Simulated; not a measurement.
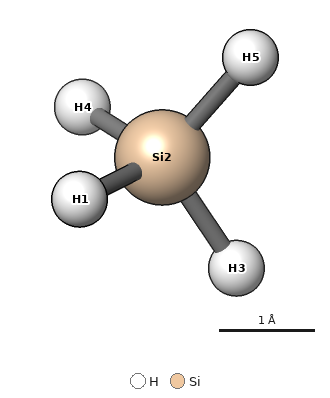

*The structure as given in the input (ball-and-stick view, seen at a tilt; atoms are numbered from 1 in the order of the input).*

Run report: SiH₄, geometry relaxation

- system: SiH₄
- method: RKS PBE0-D4/def2-TZVP

Figures and captions count atoms from 1; the log counts them from 0 in places.

The input
```yaml
crystal:
  periodic: [false, false, false]
  atoms:
    - {symbol: H, position_ang: [1.154946, -0.336178, 0.416374]}
    - {symbol: Si, position_ang: [0.883669, -1.778492, 0.182178]}
    - {symbol: H, position_ang: [1.814982, -2.583943, 1.013206]}
    - {symbol: H, position_ang: [-0.516282, -2.085873, 0.564613]}
    - {symbol: H, position_ang: [1.098349, -2.093400, -1.251667]}
basis:
  gaussian: {orbitals: def2-TZVP}
hamiltonian: {xc: pbe0, dispersion: d4}
relax: {f_tol: 0.005, max_steps: 200}
```

Run as:
```bash
dft run in.yaml --threads 8 --pin off --events-out ev --progress --plain --max-ram 19148MiB
```

The program's output
```
Functional definition: PBE0
  name "PBE0"
  cite "Adamo & Barone, J. Chem. Phys. 110, 6158 (1999) doi:10.1063/1.478522"
  cite "Perdew, Burke & Ernzerhof, Phys. Rev. Lett. 77, 3865 (1996) doi:10.1103/PhysRevLett.77.3865"
  parent pbe
  parameter a = 0.25
  parameter kappa = 0.804
  parameter beta = 0.06672455060314922
  exchange = (1 - a)*pbe_x(kappa = kappa, mu = beta*pi^2/3) + a*exact_x
  correlation = pbe_c(beta = beta)
444 factors; their error is unknown
mean field evaluation 1: about -7938.7874 eV, gradient 8.5e0 eV
mean field evaluation 2: about -7939.0064 eV, gradient 3.9e0 eV
mean field evaluation 4: about -7939.0508 eV, gradient 8.0e-2 eV
mean field evaluation 8: about -7939.0851 eV, gradient 4.6e-4 eV
mean field -7939.08506936 eV, -291.7559949937 hartree, gradient 1.7e-5 eV, S^2 0.000000; 0 other end points of the search recorded, 0 dependent functions left out
the calculation of the forces begins
reference -7939.08509565 eV, -291.7559959601 hartree; 9, 9 occupied and 52, 52 virtual orbitals, 444 factors
relax step   1: F+E_penalty+E_count = -7939.11965076 eV  Δ(F+E_penalty+E_count) = +0.000e0 eV  max|allowed force component| = 6.865e-2 eV/Å  Δτ_max = 0.0000 Å  (18 SCF iters, accepted)
these checks for a lower state are left out or cut short: starts, cluster_reference, orbital_swaps, neighbouring_geometries, increment
444 factors; their error is unknown
mean field evaluation 16: about -7939.0854 eV, gradient 2.8e-5 eV
mean field -7939.08538022 eV, -291.7560064176 hartree, gradient 2.8e-5 eV, S^2 0.000000; 0 other end points of the search recorded, 0 dependent functions left out
the calculation of the forces begins
reference -7939.08540652 eV, -291.7560073841 hartree; 9, 9 occupied and 52, 52 virtual orbitals, 444 factors
relax step   2: F+E_penalty+E_count = -7939.11996166 eV  Δ(F+E_penalty+E_count) = -3.109e-4 eV  max|allowed force component| = 1.209e-2 eV/Å  Δτ_max = 0.0060 Å  (20 SCF iters, accepted)
these checks for a lower state are left out or cut short: starts, cluster_reference, orbital_swaps, neighbouring_geometries, increment
444 factors; their error is unknown
mean field -7939.08540060 eV, -291.7560071667 hartree, gradient 4.2e-5 eV, S^2 0.000000; 0 other end points of the search recorded, 0 dependent functions left out
the calculation of the forces begins
reference -7939.08542690 eV, -291.7560081332 hartree; 9, 9 occupied and 52, 52 virtual orbitals, 444 factors
relax step   3: F+E_penalty+E_count = -7939.11998201 eV  Δ(F+E_penalty+E_count) = -2.035e-5 eV  max|allowed force component| = 1.994e-4 eV/Å  Δτ_max = 0.0014 Å  (14 SCF iters, accepted)
444 factors; their error is unknown
mean field evaluation 32: about -7939.0854 eV, gradient 2.9e-5 eV
```

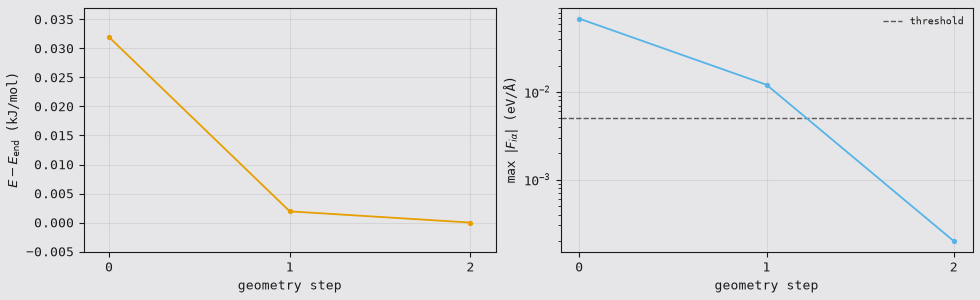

*Progress of the relaxation, step by step (the first geometry is step 0 here and step 1 in the log).*

The largest move after the best rigid fit is that of Si2, 0.005 Å. Largest moves by element: Si 0.005 Å, H 0.004 Å. After 2 geometry steps the energy has fallen by 0.03 kJ/mol. Largest force component: 0.069 eV/Å at the start, 0.0002 eV/Å at the end. (Atoms are counted from 1 in the order of the input.)

```
mean field -7939.08540060 eV, -291.7560071667 hartree, gradient 4.2e-5 eV, S^2 0.000000; 1 other end points of the search recorded, 0 dependent functions left out
the calculation of the forces begins
reference -7939.08542690 eV, -291.7560081332 hartree; 9, 9 occupied and 52, 52 virtual orbitals, 444 factors
Total energy: -7939.12000831 eV, -291.7572789767 hartree
Atom 0 at     1.153027    -0.333069     0.415036 Å, force     0.000052     0.000002     0.000038 eV/Å
Atom 1 at     0.887143    -1.775568     0.184949 Å, force    -0.000041    -0.000031    -0.000033 eV/Å
Atom 2 at     1.814259    -2.587919     1.012578 Å, force     0.000087     0.000030     0.000076 eV/Å
Atom 3 at    -0.514760    -2.086733     0.562119 Å, force    -0.000194    -0.000003     0.000118 eV/Å
Atom 4 at     1.095995    -2.094596    -1.249978 Å, force     0.000096     0.000003    -0.000199 eV/Å
Dipole moment:     0.000010     0.000009     0.000008 e Å
```

Trajectory as extended XYZ (Å, eV, eV/Å), 3 frames, from step=1 to step=3
```
5
Properties=species:S:1:pos:R:3:forces:R:3 step=1 energy=-7939.11965
H     1.1549   -0.3362    0.4164   -0.0180  -0.0157  -0.0140
Si    0.8837   -1.7785    0.1822    0.0686   0.0572   0.0540
H     1.8150   -2.5839    1.0132   -0.0169  -0.0143  -0.0143
H    -0.5163   -2.0859    0.5646   -0.0202  -0.0133  -0.0098
H     1.0983   -2.0934   -1.2517   -0.0134  -0.0140  -0.0159
5
Properties=species:S:1:pos:R:3:forces:R:3 step=2 energy=-7939.11996
H     1.1526   -0.3318    0.4147    0.0011  -0.0121   0.0006
Si    0.8876   -1.7752    0.1853    0.0049   0.0036   0.0036
H     1.8142   -2.5892    1.0125   -0.0019   0.0080  -0.0018
H    -0.5140   -2.0869    0.5614   -0.0084   0.0000   0.0053
H     1.0953   -2.0949   -1.2492    0.0043   0.0005  -0.0077
5
Properties=species:S:1:pos:R:3:forces:R:3 step=3 energy=-7939.11998
H     1.1530   -0.3331    0.4150    0.0001   0.0000   0.0000
Si    0.8871   -1.7756    0.1849    0.0000   0.0000   0.0000
H     1.8143   -2.5879    1.0126    0.0001   0.0000   0.0001
H    -0.5148   -2.0867    0.5621   -0.0002   0.0000   0.0001
H     1.0960   -2.0946   -1.2500    0.0001   0.0000  -0.0002
```

Key numbers

- outcome: converged
- total energy: −7939.1200 eV
- mean-field energy: −7939.0854 eV
- dispersion energy: −0.0346 eV
- SCF solution under orbital rotations: stable
- largest force (length of the vector) at the end: under 0.001 eV/Å
- dipole moment: 0.00 D
- hardware: 8 threads of AMD EPYC, 31 GiB of memory available, shared host
- peak memory: 0.57 GiB

The PBE0-D4/def2-TZVP relaxation behind this (5 atoms in its input) took 0.4 s of wall time on 8 threads of AMD EPYC 9R45. The machine was shared with other jobs. The program was a development build.
